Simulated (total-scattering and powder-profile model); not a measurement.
# Lines and peaks in the powder pattern of Na₂RuO₃

Na₂RuO₃ in the monoclinic space group C2/m, a = 5.356 Å, b = 9.410 Å, c = 5.565 Å and β = 109.0° (computed by DFT). The scan is simulated, not measured: kinematic lines for neutrons of 1.494 Å (nuclear scattering alone), an instrument's peak width, crystallites of 25 nm, a background and counting noise.

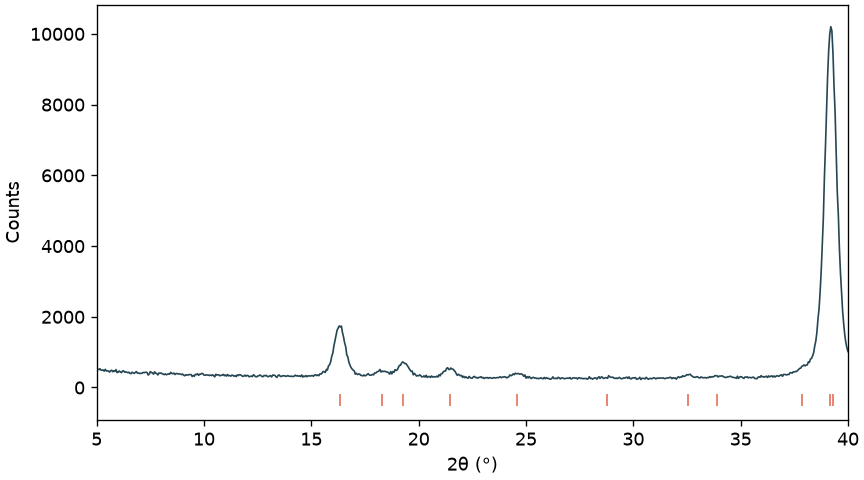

The ticks mark the lines that reach 0.4 % of the strongest. Of the five that reach 3 % of the strongest, four form maxima of their own and one merges with a neighbour. The highest peak, at 39.20°, is made mainly by two lines that merge: (131) and (202̄). Between the peaks the scan holds about 260 counts, which scatter by about 16 by chance, so lines under some 0.5 % of the highest peak are lost in noise.

Wall times in the study that this comes from, which may hold more runs than are used here (pymatgen, Na2RuO3), all on 1 thread of Intel Xeon 6975P-C (Granite Rapids), shared host:

| run | runs | wall time |
| --- | --- | --- |
| X-ray powder pattern | 2 | 1 to 1.2 s each |
| neutron powder pattern | 1 | 1.3 s |
